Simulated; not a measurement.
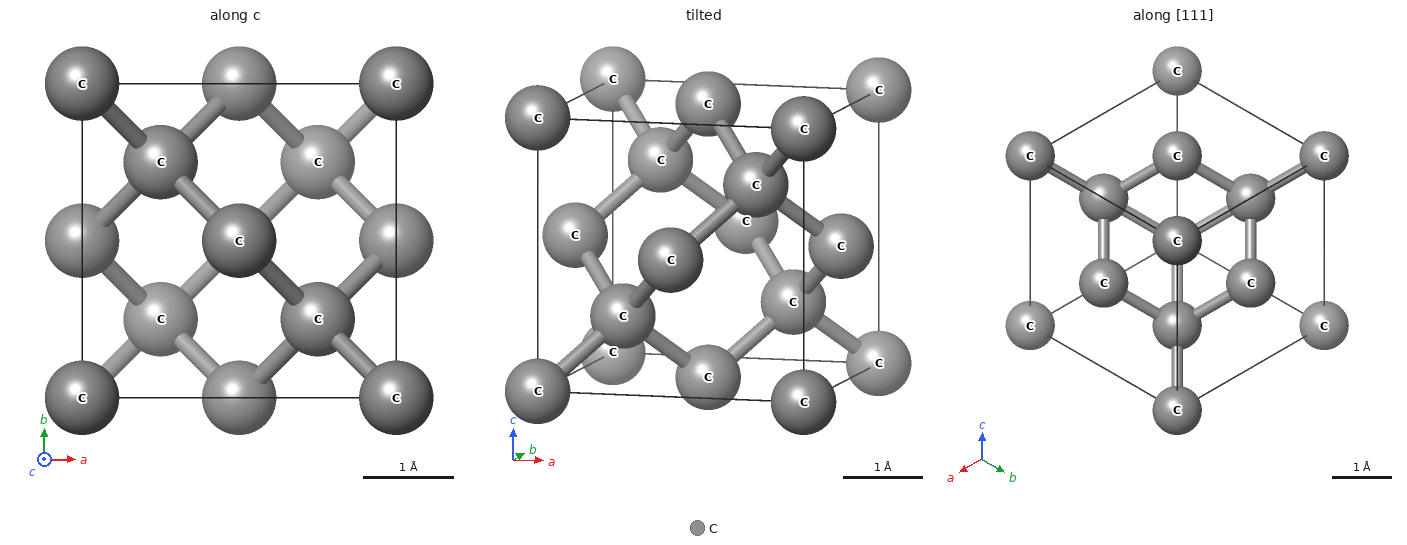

An orthographic ball-and-stick view of the structure, along the c axis, slightly off an axis and along [111]. Thin lines show the conventional unit cell, with boundary atoms drawn in all their periodic places.

In words:

- The element is carbon.
- The space group is Fd-3m (No. 227); the lattice is face-centred cubic.
- The prototype is diamond.
- The cell holds eight atoms.
- C is surrounded by four C in a tetrahedral arrangement at about 1.5 Å.
- The bonds build a three-dimensional framework.

Starting structure: a structure as deposited in the Crystallography Open Database. It was relaxed with DFT PBEsol, scalar-relativistic, plane waves, PAW under a constraint or pressure on the cell, so some stress remains.

At this level of theory the cell isn't at rest (compressed, at 11 GPa), so its distances can differ from those at equilibrium, the more so the softer the solid.

Run time: the PBEsol cell relaxation behind this (2 atoms in its input) took 3.2 s on one thread of Intel Xeon Platinum 8488C (Sapphire Rapids), with a peak memory of 0.32 GiB. The host was shared, and the program was a development build.
